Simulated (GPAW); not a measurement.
# Quasiparticle gap of Diamond (Fd-3m, 2 atoms a cell) in GPAW

Aim: the G0W0 gap of Diamond (Fd-3m, 2 atoms a cell) on LDA, step by step.

Calculated with GPAW 26.7.0; LDA and many-body steps on it, plane waves.

**The experiments to reproduce.**

- Gap 5.47 eV: experimental band gap used as input; bulk crystal (quoted in “Enhanced Electron Emission Performance and Air‐Surface Stability in ScO‐Terminated Diamond for Thermionic Energy Converters”, 2024, pmc:11600692).

- Gap 5.5 eV: band gap, experimental literature value; bulk crystal (quoted in “Fermi level pinning by defects can explain the large reported carbon 1s binding energy variations in diamond”, 2019, arxiv:1902.02958).

Report form: the programs' logs are mostly left out.

### 1. Starting point

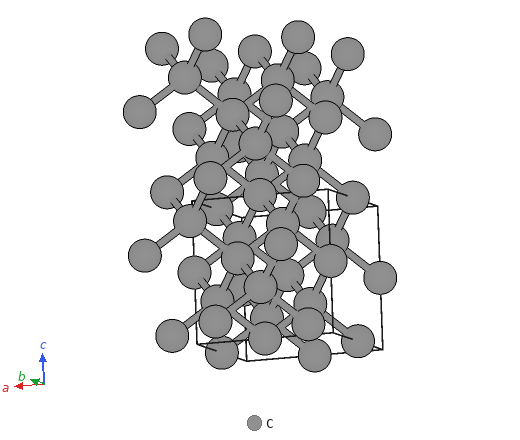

The starting structure, seen from a free direction (carbon grey). 1×2×2 cells are drawn. This picture shows the conventional cell, with its axes. Some periodic images of atoms are drawn too.

Structure file:

```cif
data_structure
_symmetry_space_group_name_H-M 'P 1'
_symmetry_Int_Tables_number 1
_cell_length_a 2.5221
_cell_length_b 2.5221
_cell_length_c 2.5221
_cell_angle_alpha 60.000
_cell_angle_beta 60.000
_cell_angle_gamma 60.000
_cell_volume 11.34
loop_
_atom_site_label
_atom_site_type_symbol
_atom_site_fract_x
_atom_site_fract_y
_atom_site_fract_z
_atom_site_occupancy
C1 C 0.00000 0.00000 0.00000 1
C2 C 0.25000 0.25000 0.25000 1
```

The cell and positions come from the Crystallography Open Database and are kept as given unless a step says otherwise.

### 2. Ground state

This step: GPAW 26.7.0; DFT, LDA, plane waves, PAW.

The ground-state density comes first.

File run.py:

```python
import json
import numpy as np
from gpaw.mpi import world
from ase import Atoms
from gpaw import GPAW, PW, FermiDirac

atoms = Atoms(['C', 'C'],
    cell=[[0.0000000000, 1.7833700000, 1.7833700000],
      [1.7833700000, 0.0000000000, 1.7833700000],
      [1.7833700000, 1.7833700000, 0.0000000000]],
    scaled_positions=[[0.0000000000, 0.0000000000, 0.0000000000],
      [0.2500000000, 0.2500000000, 0.2500000000]],
    pbc=(True, True, True))
calc = GPAW(mode=PW(600),
    xc='LDA',
    kpts={'size': (12, 12, 12), 'gamma': True},
    occupations=FermiDirac(0.001),
    nbands=-7,
    convergence={'density': 1e-6, 'bands': -3},
    maxiter=100,
    txt='gs.txt')
atoms.calc = calc
res = {'energy': atoms.get_potential_energy()}
kpts = calc.get_ibz_k_points()
res['kpts'] = kpts
res['eigenvalues'] = [calc.get_eigenvalues(kpt=k) for k in range(len(kpts))]
res['n_electrons'] = calc.get_number_of_electrons()
calc.write('gs.gpw')

if world.rank == 0:
    with open('result.json', 'w') as f:
        json.dump(res, f, default=lambda x: x.tolist())
```

The run is started by

```bash
> mpirun -n 4 gpaw python run.py
```

The job ended after 4.7 s (4 MPI ranks of Arm Neoverse V1, shared host; peak memory 0.56 GiB; 18 s of CPU time).

Numbers from this step:

```
total energy               : -20.26 eV
gap                        : 4.126 eV
k of the valence top       : 0, 0, 0
k of the conduction bottom : 0.3333, 0.3333, 0
least direct gap           : 5.548 eV
```

The gap is indirect, with the least direct gap 1.42 eV higher.

### 3. Bands along the symmetry lines

Levels along a band path, at the cheap level, show where the edges lie and whether the meshes to come will hold them.

File run.py:

```python
import json
import numpy as np
from gpaw.mpi import world
from gpaw import GPAW

path = [[0.000000, 0.000000, 0.000000],
    [0.062500, 0.000000, 0.062500],
    [0.125000, 0.000000, 0.125000],
    [0.187500, 0.000000, 0.187500],
    [0.250000, 0.000000, 0.250000],
    [0.312500, 0.000000, 0.312500],
    [0.375000, 0.000000, 0.375000],
    [0.437500, 0.000000, 0.437500],
    [0.500000, 0.000000, 0.500000],
    [0.515625, 0.031250, 0.515625],
    [0.531250, 0.062500, 0.531250],
    [0.546875, 0.093750, 0.546875],
    [0.562500, 0.125000, 0.562500],
    [0.578125, 0.156250, 0.578125],
    [0.593750, 0.187500, 0.593750],
    [0.609375, 0.218750, 0.609375],
    [0.625000, 0.250000, 0.625000],
    [0.375000, 0.375000, 0.750000],
    [0.328125, 0.328125, 0.656250],
    [0.281250, 0.281250, 0.562500],
    [0.234375, 0.234375, 0.468750],
    [0.187500, 0.187500, 0.375000],
    [0.140625, 0.140625, 0.281250],
    [0.093750, 0.093750, 0.187500],
    [0.046875, 0.046875, 0.093750],
    [0.000000, 0.000000, 0.000000],
    [0.062500, 0.062500, 0.062500],
    [0.125000, 0.125000, 0.125000],
    [0.187500, 0.187500, 0.187500],
    [0.250000, 0.250000, 0.250000],
    [0.312500, 0.312500, 0.312500],
    [0.375000, 0.375000, 0.375000],
    [0.437500, 0.437500, 0.437500],
    [0.500000, 0.500000, 0.500000],
    [0.500000, 0.468750, 0.531250],
    [0.500000, 0.437500, 0.562500],
    [0.500000, 0.406250, 0.593750],
    [0.500000, 0.375000, 0.625000],
    [0.500000, 0.343750, 0.656250],
    [0.500000, 0.312500, 0.687500],
    [0.500000, 0.281250, 0.718750],
    [0.500000, 0.250000, 0.750000],
    [0.500000, 0.218750, 0.718750],
    [0.500000, 0.187500, 0.687500],
    [0.500000, 0.156250, 0.656250],
    [0.500000, 0.125000, 0.625000],
    [0.500000, 0.093750, 0.593750],
    [0.500000, 0.062500, 0.562500],
    [0.500000, 0.031250, 0.531250],
    [0.500000, 0.000000, 0.500000]]
calc = GPAW('gs.gpw').fixed_density(kpts=path,
    symmetry='off',
    nbands=14,
    convergence={'bands': 10},
    txt='bands.txt')
res = {}
kpts = calc.get_ibz_k_points()
res['kpts'] = kpts
res['eigenvalues'] = [calc.get_eigenvalues(kpt=k) for k in range(len(kpts))]
res['n_electrons'] = calc.get_number_of_electrons()

if world.rank == 0:
    with open('result.json', 'w') as f:
        json.dump(res, f, default=lambda x: x.tolist())
```

The run is started by

```bash
> mpirun -n 4 gpaw python run.py
```

The job ended after 3.9 s (4 MPI ranks; peak memory 0.45 GiB).

Numbers from this step:

```
gap                        : 4.102 eV
k of the valence top       : 0, 0, 0
k of the conduction bottom : 0.375, 0, 0.375
least direct gap           : 5.548 eV
```

The gap is 4.102 eV, −0.024 eV from the run before at this level.

Electronic bands along the path, in eV, zero at the top of the highest filled band; v1 is the highest filled band, c1 the lowest empty one:

| point | v4 | v3 | v2 | v1 | c1 | c2 | c3 | c4 |
| --- | --- | --- | --- | --- | --- | --- | --- | --- |
| Γ | -21.32 | 0.00 | 0.00 | 0.00 | 5.55 | 5.55 | 5.55 | 13.55 |
| X | -12.62 | -12.62 | -6.29 | -6.29 | 4.71 | 4.71 | 16.63 | 16.63 |
| U | -12.78 | -11.60 | -9.36 | -5.36 | 5.62 | 10.66 | 14.24 | 15.54 |
| jump to K | -12.78 | -11.60 | -9.36 | -5.36 | 5.62 | 10.66 | 14.24 | 15.54 |
| Γ | -21.32 | 0.00 | 0.00 | 0.00 | 5.55 | 5.55 | 5.55 | 13.55 |
| L | -15.49 | -13.37 | -2.79 | -2.79 | 8.39 | 8.39 | 9.01 | 15.42 |
| W | -11.79 | -11.79 | -8.36 | -8.36 | 10.45 | 10.45 | 12.34 | 12.34 |
| X | -12.62 | -12.62 | -6.29 | -6.29 | 4.71 | 4.71 | 16.63 | 16.63 |

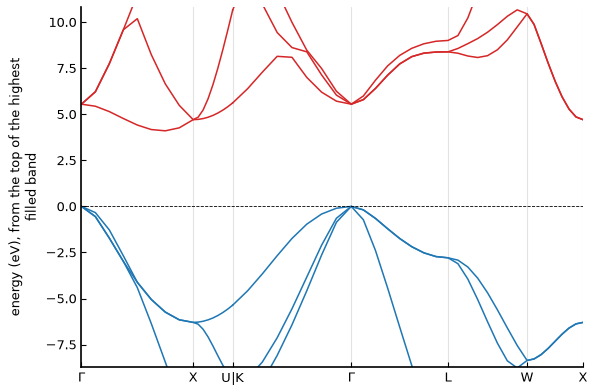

Electronic bands along the path; lines of filled and empty bands in two colours.

### 4. Empty states on the mesh, 8×8×8 mesh, 69 bands

The sums over transitions need many empty states on a uniform mesh; this step solves for them.

File run.py:

```python
import json
import numpy as np
from gpaw.mpi import world
from gpaw import GPAW

calc = GPAW('gs.gpw').fixed_density(kpts={'size': (8, 8, 8), 'gamma': True},
    parallel={'domain': 1, 'band': 1},
    txt='nscf.txt')
calc.diagonalize_full_hamiltonian(nbands=69)
calc.write('full.gpw', mode='all')
res = {}
kpts = calc.get_ibz_k_points()
res['kpts'] = kpts
res['eigenvalues'] = [calc.get_eigenvalues(kpt=k) for k in range(len(kpts))]
res['n_electrons'] = calc.get_number_of_electrons()

if world.rank == 0:
    with open('result.json', 'w') as f:
        json.dump(res, f, default=lambda x: x.tolist())
```

The run is started by

```bash
> mpirun -n 4 gpaw python run.py
```

Elapsed: 4.3 s, on 4 MPI ranks; peak memory 0.63 GiB; 17 s of CPU time.

This step gave:

```
gap                                                           : 4.102 eV
k of the valence top                                          : 0, 0, 0
k of the conduction bottom                                    : 0.375, 0.375, 0
least direct gap                                              : 5.548 eV
k points computed                                             : 29
lowest point of the top converged band, above the valence top : 158.9773 eV
```

On this mesh the gap is 4.102 eV.

### 5. Screening and self-energy, 8×8×8 mesh, 59 bands, screening to 175 eV

G0W0 replaces the xc potential by the self-energy, built once from these orbitals. Only a window of levels is corrected, while the sums run over the empty bands that the input names.

This step: G0W0 on LDA, plane waves, PAW.

File run.py:

```python
import json
import numpy as np
from gpaw.mpi import world
from gpaw.response.g0w0 import G0W0

gw = G0W0('full.gpw',
    filename='gw',
    kpts=[0, 12],
    bands=(2, 6),
    ecut=175,
    nbands=59,
    integrate_gamma='WS',
    ppa=True)
gw.calculate()
res = {mode: {k: v for k, v in r.items() if k != 'sigma_eskwn'}
       for mode, r in gw.all_results.items()}

if world.rank == 0:
    with open('result.json', 'w') as f:
        json.dump(res, f, default=lambda x: x.tolist())
```

The run is started by

```bash
> mpirun -n 4 gpaw python run.py
```

Elapsed: 48 s, on 4 MPI ranks; peak memory 0.8 GiB; 3.2 min of CPU time.

This step gave:

```
G0W0 gap on the points computed              : 5.377 eV
least direct G0W0 gap on the computed points : 7.281 eV
Z at the valence top                         : 0.8298
Z at the conduction bottom                   : 0.8411
starting gap on the mesh                     : 4.102 eV
k of the valence top                         : 0, 0, 0
k of the conduction bottom                   : 0.375, 0.375, 0
```

The gap on the mesh goes from 4.10 eV to 5.38 eV, a correction of +1.28 eV. The start differs from the 4.13 eV found before because the two sample other k points.

Limits: finite bands, cutoff and mesh. v1 is the top filled band, c1 the lowest empty one. Levels before and after the correction, in eV, zero at the valence-band top of each column:

```csv
,conduction bottom,valence top
Kohn-Sham,4.10,0.00
G0W0,5.38,0.00
```

|  | level | energy (eV) |
| --- | --- | --- |
| Kohn-Sham | Γ v2-v1 | 0.000 |
| Kohn-Sham | Γ c1-c2 | 5.548 |
| Kohn-Sham | (0.375 0.375 0) v2-v1 | -5.736 |
| Kohn-Sham | (0.375 0.375 0) c1 | 4.102 |
| Kohn-Sham | (0.375 0.375 0) c2 | 6.653 |
| G0W0 | Γ v2-v1 | 0.000 |
| G0W0 | Γ c1-c2 | 7.281 |
| G0W0 | (0.375 0.375 0) v2-v1 | -6.145 |
| G0W0 | (0.375 0.375 0) c1 | 5.377 |
| G0W0 | (0.375 0.375 0) c2 | 7.941 |

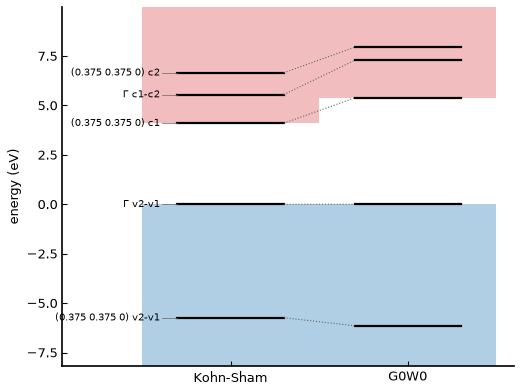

Levels before and after the correction. Shaded: valence and conduction bands.

### 6. Where the time went

Times are wall times on 4 MPI ranks of Arm Neoverse V1, shared host, good to a factor of about two.

```csv
step,time,share,memory (GiB)
ground state,4.7 s,8 %,0.56
bands along the symmetry lines,3.9 s,6 %,0.45
empty states on the mesh,4.3 s,7 %,0.63
screening and self-energy,48 s,79 %,0.8
```

### 7. Outcome

```json
{
 "LDA gap": "4.10 eV, indirect",
 "G0W0 gap on the mesh": "5.38 eV",
 "GW settings": "8×8×8 mesh, 59 bands, screening to 175 eV, Godby-Needs plasmon pole",
 "known limits": "not at the basis limit"
}
```

**Reading.** G0W0 moves the gap on the mesh from 4.10 eV to 5.38 eV (+1.28 eV), with Z of 0.83 and 0.84 at the edges. Only 2 of the mesh's irreducible points were corrected, so a valley elsewhere could overtake. The dearest step here is «screening and self-energy». Against experiment, by G0W0@LDA: the gap of 5.38 eV lies −0.09 eV from the measured 5.47 eV (kind not stated, quoted 2024); the gap of 5.38 eV lies −0.12 eV from the measured 5.5 eV (kind not stated, quoted 2019). The calculation has static nuclei and no excitons; a measured gap holds zero-point and thermal motion, which mostly lowers it. Bands and cutoff are finite, so the gap is not at the basis limit. The miss can reach some tenths of an eV and take either sign; the mesh is an error of its own. These stock PAW sets were not made for GW. In the G0W0 run levels were corrected at 2 k points alone, so a gap called «on the mesh» is the least over those, and an edge elsewhere would be missed.

[Paths, hosts, dates, memory and timing lines, banners, echoed tables and standing remarks are left out of the program output.]

[Logs are printed without paths, hosts, clocks, repeated set-up lines and the standing remarks that a program may print on its own settings, such as how far it seeks lower states.]

[Runs of the session that timed out or met a known fault of the program may be left out.]

[Hosts, paths, dates, database ids (printed as entryN), source tags and the programs' standing remarks are cut or masked in the printed files.]
